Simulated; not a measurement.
# AlN: energies, forces and stress near the listed structure, part 2 of 2

Aim: see how energy, forces, stress and gap of AlN answer to moves of single atoms, swapped elements, distortions that keep the symmetry, other functionals. Nothing is relaxed unless a step says so.

DFT PBEsol, scalar-relativistic, plane waves, PAW. Earlier steps stand in the parts before.

**5. Variant: xc rpbe, accuracy medium, ecutwfc left out**

Contents of input.yaml:

```yaml
crystal:
  lattice:
    - [3.1110021516, 0.0, 0.0]
    - [-1.5555010758, 2.6942068945, 0.0]
    - [0.0, 0.0, 4.978]
  atoms:
    - { symbol: Al, position: [0.3333333333, 0.6666666667, 0.0] }
    - { symbol: Al, position: [0.7084229254, 0.4168458506, 0.5] }
    - { symbol: "N", position: [0.3333333333, 0.6666666667, 0.385] }
    - { symbol: "N", position: [0.6666666667, 0.3333333333, 0.885] }
kpoints:
  mp_grid: { grid: [9, 9, 6] }
hamiltonian:
  xc: rpbe
scf:
  occupations: { method: gaussian, width: 0.02 }
output:
  forces: true
  eigenvalues: true
  stress: true
accuracy: medium
```

The run is started by

```
$ dft run input.yaml --threads 1 --pin off --max-ram 1331MiB --backend cpu --events-out ev --progress --plain --runs-dir out
```

Output, cut to the lines that bear on the results:

```text
Warning: RAYON_NUM_THREADS=1 ignored (pool sized by the plan → 1); use --threads N
[...]
Pseudopotentials: kind: paw
Pseudopotential: Al, paw, valence charge 3, recommended cutoff 420 eV (normal), Al.paw
Pseudopotential: N, paw, valence charge 5, recommended cutoff 420 eV (normal), N.paw
Functional definition: RPBE
[...]
Crystal: 4 atoms, lattice volume = 41.724 Å³
Basis set: ecut = 420 eV, 809 PW (Γ), exchange–correlation on 48×48×72 points (8 copies of the dense FFT grid, shifted against one another)
Bands: 12, of which v1, the nominal top of the filled ones, is band 8 counted from 1 (7 counted from 0)
Symmetry: 2 space group operations
Space group: Cm (ITA 8), of the structure as read, at distance tolerance 3.5e-5 Å
k-points: 140 of 486 (time reversal used)
[...]
SCF iter   1: F=—  HF=-1856.888392 eV  |F-HF|=—  |Δ(HF+E_count)|=         —  Δρ=2.67e-3  dr2=2.14e-3  ethr=1.77e-3  ⟨swp⟩=6.3  Hψ=11599  notcnv=0
[...]
SCF iter   6: F=-1856.888109 eV  HF=-1856.888109 eV  |F-HF|=8.96e-10  |Δ(HF+E_count)|=   3.69e-9  Δρ=2.23e-6  dr2=2.76e-9  ethr=2.93e-10  ⟨swp⟩=2.0  Hψ=5895  notcnv=0
[...]
SCF converged after 6 iterations
Free energy (F): -1856.888109 eV
[...]
E sigma→0 (E₀):  -1856.888109 eV
Fermi energy:    9.473805 eV
[...]
--- Forces (eV/Å), atoms counted from 1 ---
  atom   1  Al    -0.00000000     0.10563702     0.22569952
  atom   2  Al    -0.00000000    -2.56555523     0.79063454
  atom   3  N      0.00000000     2.13091607    -0.72169236
  atom   4  N      0.00000000     0.32899147    -0.29469855
[...]
--- Stress (GPa, compression-positive) ---
       19.738087       0.000000       0.000000
        0.000000       4.399032      -2.502922
        0.000000      -2.503121       6.955979
  P = ⅓ Tr σ = 10.3644 GPa (103.644 kbar)
--- Band table (eV; the first three rows and the last of 140) ---
  k-point 0: bands = ["-7.9532", "-5.8409", "1.3396", "6.0743", "6.5601", "6.8733", "7.2067", "7.4923", "11.4553", "13.9432", "17.9560", "18.4723"]
[...]
```

Run time: 14 s. Hardware: 1 thread of an x86-64 CPU, shared host; peak memory 0.39 GiB.

```csv
run,ending,energy change,pressure (GPa),gap (eV),force (eV/Å),cycles,time
step 4,converged,-,3.2,3.85,2.63,6,19 s
variant,converged,not comparable,10.4,3.96,2.68,6,14 s
```

After a change of functional the difference of the totals has no physical meaning; the pressure goes from 3.2 to 10.4 GPa, the gap on the mesh goes from 3.85 to 3.96 eV and the largest force goes from 2.63 to 2.68 eV/Å. At this fixed cell a higher pressure means that this functional prefers a larger volume than the reference.

**6. Forces of step 4**

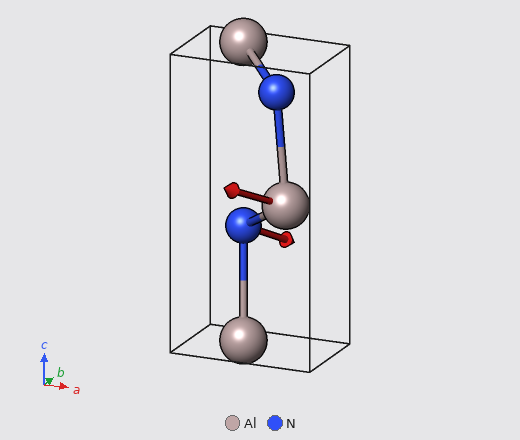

The distorted cell with the forces as red arrows; the longest stands for 2.63 eV/Å.

**7. A change within the space group**

The change: strain xx, yy, zz, yz, xz, xy = +3.3, +3.3, +4.8, +0.0, +0.0, +0.0 %; atoms moved by 0.25 Å root mean square, at most 0.25 Å.

Contents of input.yaml:

```yaml
crystal:
  lattice:
    - [3.2133230124, 0.0, 0.0]
    - [-1.6066615062, 2.7828193593, 0.0]
    - [0.0, 0.0, 5.21639642]
  atoms:
    - { symbol: Al, position: [0.3333333333, 0.6666666667, -0.0502209723] }
    - { symbol: Al, position: [0.6666666667, 0.3333333333, 0.4497790277] }
    - { symbol: "N", position: [0.3333333333, 0.6666666667, 0.4352209723] }
    - { symbol: "N", position: [0.6666666667, 0.3333333333, 0.9352209723] }
basis:
  ecutwfc: 420
kpoints:
  mp_grid: { grid: [9, 9, 6] }
hamiltonian:
  xc: pbesol
scf:
  occupations: { method: gaussian, width: 0.02 }
output:
  forces: true
  stress: true
  eigenvalues: true
```

The run is started by

```
$ dft run input.yaml --threads 1 --pin off --max-ram 1331MiB --backend cpu --events-out ev --progress --plain --runs-dir out
```

Output, cut to the lines that bear on the results:

```text
Warning: RAYON_NUM_THREADS=1 ignored (pool sized by the plan → 1); use --threads N
[...]
[... 4 set-up lines as earlier in the session ...]
[...]
Crystal: 4 atoms, lattice volume = 46.646 Å³
Basis set: ecut = 420 eV, 941 PW (Γ), exchange–correlation on 48×48×72 points (8 copies of the dense FFT grid, shifted against one another)
Bands: 12, of which v1, the nominal top of the filled ones, is band 8 counted from 1 (7 counted from 0)
[... 2 set-up lines as earlier in the session ...]
k-points: 48 of 486 (time reversal used)
[...]
SCF iter   1: F=—  HF=-1810.818588 eV  |F-HF|=—  |Δ(HF+E_count)|=         —  Δρ=8.73e-3  dr2=3.85e-2  ethr=1.77e-3  ⟨swp⟩=6.2  Hψ=3876  notcnv=0
[...]
SCF iter   6: F=-1810.808323 eV  HF=-1810.808323 eV  |F-HF|=9.55e-12  |Δ(HF+E_count)|=  5.40e-10  Δρ=3.81e-7  dr2=3.86e-11  ethr=7.16e-12  ⟨swp⟩=1.0  Hψ=1640  notcnv=0
[...]
SCF converged after 6 iterations
Free energy (F): -1810.808323 eV
[...]
E sigma→0 (E₀):  -1810.808323 eV
Fermi energy:    7.931782 eV
[...]
--- Forces (eV/Å), atoms counted from 1 ---
  atom   1  Al    -0.00000000     0.00000000     0.31635578
  atom   2  Al    -0.00000000    -0.00000000     0.31635578
  atom   3  N     -0.00000000    -0.00000000    -0.31635194
  atom   4  N     -0.00000000     0.00000000    -0.31635194
[...]
--- Stress (GPa, compression-positive) ---
       -6.877754       0.000000      -0.000000
        0.000000      -6.877754      -0.000000
       -0.000000       0.000000     -15.980320
  P = ⅓ Tr σ = -9.9119 GPa (-99.119 kbar)
--- Band table (eV; the first three rows and the last of 48) ---
  k-point 0: bands = ["-8.6640", "-6.9779", "0.8681", "4.6208", "4.6208", "5.1768", "5.1768", "6.9583", "8.9052", "11.7262", "15.8171", "16.1535"]
[...]
```

Run time: 5.4 s. Hardware: 1 thread of an x86-64 CPU, shared host; peak memory 0.35 GiB.

**8. Variant: occupations.method cold, occupations.width 0.001**

input.yaml: that of step 7 with these lines changed.

```diff
@@ -17,6 +17,6 @@
 scf:
-  occupations: { method: gaussian, width: 0.02 }
+  occupations: { method: cold, width: 0.001 }
 output:
   forces: true
+  eigenvalues: true
   stress: true
-  eigenvalues: true
```

The run is started by

```
$ dft run input.yaml --threads 1 --pin off --max-ram 1331MiB --backend cpu --events-out ev --progress --plain --runs-dir out
```

Output, cut to the lines that bear on the results:

```text
Warning: RAYON_NUM_THREADS=1 ignored (pool sized by the plan → 1); use --threads N
[...]
[... 4 set-up lines as earlier in the session ...]
[...]
Crystal: 4 atoms, lattice volume = 46.646 Å³
Basis set: ecut = 420 eV, 941 PW (Γ), exchange–correlation on 48×48×72 points (8 copies of the dense FFT grid, shifted against one another)
Bands: 12, of which v1, the nominal top of the filled ones, is band 8 counted from 1 (7 counted from 0)
[... 2 set-up lines as earlier in the session ...]
k-points: 48 of 486 (time reversal used)
[...]
Free energy (F): -1810.808323 eV
[...]
E sigma→0 (E₀):  -1810.808323 eV
Fermi energy:    7.932497 eV
Step filling:    the computed levels leave a gap of 1.9469 eV = 1946.9 smearing widths at the electron count; against every level under it full and every level over it empty, smearing changes F+E_penalty+E_count by +0.00e0 meV and its σ→0 estimate by +0.00e0 meV
[...]
--- Forces (eV/Å), atoms counted from 1 ---
  atom   1  Al     0.00000000     0.00000000     0.31635323
  atom   2  Al     0.00000000    -0.00000000     0.31635323
  atom   3  N     -0.00000000    -0.00000000    -0.31636736
  atom   4  N     -0.00000000     0.00000000    -0.31636736
[...]
--- Stress (GPa, compression-positive) ---
       -6.877519       0.000000      -0.000000
        0.000000      -6.877519      -0.000000
       -0.000000      -0.000000     -15.980346
  P = ⅓ Tr σ = -9.9118 GPa (-99.118 kbar)
--- Band table (eV; the first three rows and the last of 48) ---
  k-point 0: bands = ["-8.6639", "-6.9779", "0.8681", "4.6208", "4.6208", "5.1769", "5.1769", "6.9584", "8.9052", "11.7262", "15.8171", "16.1535"]
[...]
```

Run time: 6 s. Hardware: 1 thread of an x86-64 CPU, shared host; peak memory 0.34 GiB.

```csv
run,ending,energy change,pressure (GPa),gap (eV),force (eV/Å),cycles,time
step 7,converged,0,-9.9,1.95,0.32,6,5.4 s
variant,converged,0.0 meV/atom (σ→0),-9.9,1.95,0.32,5,6 s
```

The changed input (smearing) leaves the energy the same to the digits printed. Cost: 5 SCF cycles against 6.

**9. One atom moved**

Against the listed cell: atom 2 (Al) moved by 0.15 Å.

Contents of input.yaml:

```yaml
crystal:
  lattice:
    - [3.1110021516, 0.0, 0.0]
    - [-1.5555010758, 2.6942068945, 0.0]
    - [0.0, 0.0, 4.978]
  atoms:
    - { symbol: Al, position: [0.3333333333, 0.6666666667, 0.0] }
    - { symbol: Al, position: [0.7098805507, 0.3761288589, 0.4863760546] }
    - { symbol: "N", position: [0.3333333333, 0.6666666667, 0.385] }
    - { symbol: "N", position: [0.6666666667, 0.3333333333, 0.885] }
basis:
  ecutwfc: 420
kpoints:
  mp_grid: { grid: [9, 9, 6] }
hamiltonian:
  xc: pbesol
scf:
  occupations: { method: gaussian, width: 0.02 }
output:
  forces: true
  stress: true
  eigenvalues: true
```

The run is started by

```
$ dft run input.yaml --threads 1 --pin off --max-ram 1331MiB --backend cpu --events-out ev --progress --plain --runs-dir out
```

Output, cut to the lines that bear on the results:

```text
Warning: RAYON_NUM_THREADS=1 ignored (pool sized by the plan → 1); use --threads N
[...]
[... 4 set-up lines as earlier in the session ...]
[...]
Crystal: 4 atoms, lattice volume = 41.724 Å³
Basis set: ecut = 420 eV, 809 PW (Γ), exchange–correlation on 48×48×72 points (8 copies of the dense FFT grid, shifted against one another)
Bands: 12, of which v1, the nominal top of the filled ones, is band 8 counted from 1 (7 counted from 0)
Symmetry: 1 space group operations
Space group: P1 (ITA 1), of the structure as read, at distance tolerance 3.5e-5 Å
k-points: 244 of 486 (time reversal used)
[...]
SCF iter   1: F=—  HF=-1811.708289 eV  |F-HF|=—  |Δ(HF+E_count)|=         —  Δρ=1.03e-2  dr2=4.72e-2  ethr=1.77e-3  ⟨swp⟩=6.3  Hψ=20256  notcnv=0
[...]
SCF iter   6: F=-1811.694750 eV  HF=-1811.694750 eV  |F-HF|=5.13e-10  |Δ(HF+E_count)|=   2.50e-8  Δρ=3.21e-6  dr2=1.56e-9  ethr=2.68e-10  ⟨swp⟩=1.5  Hψ=9328  notcnv=0
[...]
SCF converged after 6 iterations
Free energy (F): -1811.694750 eV
[...]
E sigma→0 (E₀):  -1811.694750 eV
Fermi energy:    9.191134 eV
[...]
--- Forces (eV/Å), atoms counted from 1 ---
  atom   1  Al     0.05559946     0.06729520    -0.35856383
  atom   2  Al    -1.75049674    -1.89037378     1.60960283
  atom   3  N      1.58821390     1.64141520    -0.80510181
  atom   4  N      0.10668895     0.18167048    -0.44595910
[...]
--- Stress (GPa, compression-positive) ---
        9.655575       3.694213      -2.351416
        3.694219      -0.242953      -2.017768
       -2.351429      -2.017813      -2.802882
  P = ⅓ Tr σ = 2.2032 GPa (22.032 kbar)
--- Band table (eV; the first three rows and the last of 244) ---
  k-point 0: bands = ["-8.1339", "-5.9125", "1.0611", "5.7938", "6.2464", "6.7963", "6.9191", "7.2374", "11.1448", "13.6444", "17.6558", "17.9559"]
[...]
```

Run time: 22 s. Hardware: 1 thread of an x86-64 CPU, shared host; peak memory 0.45 GiB.

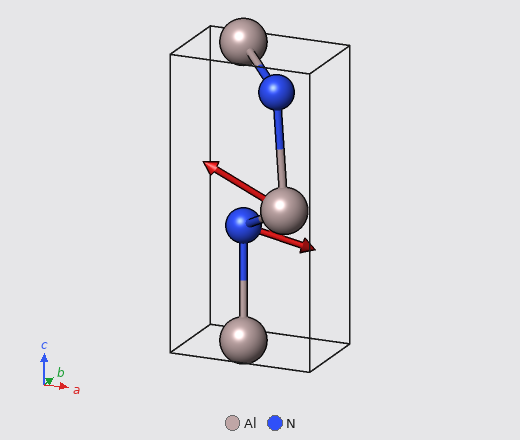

The distorted cell with the forces as red arrows; the longest stands for 3.04 eV/Å.

**10. Summary of results**

What follows sums up all 2 parts.

| step | case | energy (meV/atom) | pressure (GPa) | largest force (eV/Å) | gap on the mesh (eV) |
| --- | --- | --- | --- | --- | --- |
| 2 | another functional, on a distorted cell: r2SCAN | n/a | -13.0 | 1.14 | 3.38 |
| 4 | one atom moved | +0.0 | 3.2 | 2.63 | 3.85 |
| 7 | a change within the space group | +196.2 | -9.9 | 0.32 | 1.95 |
| 9 | one atom moved | -25.5 | 2.2 | 3.04 | 3.91 |

Energies are counted from step 4, with the smearing taken to zero. Other atoms or functionals have another zero of energy (n/a). 

In words: Among the distorted cells of the listed formula and level the largest force, 3.04 eV/Å, acts on Al2 in step 9. Among the distorted cells of the listed formula and level the gap runs from 1.95 eV to 3.91 eV.

These are semilocal Kohn-Sham gaps, which aren't the measured quantity. Such gaps usually fall short of the measured ones.
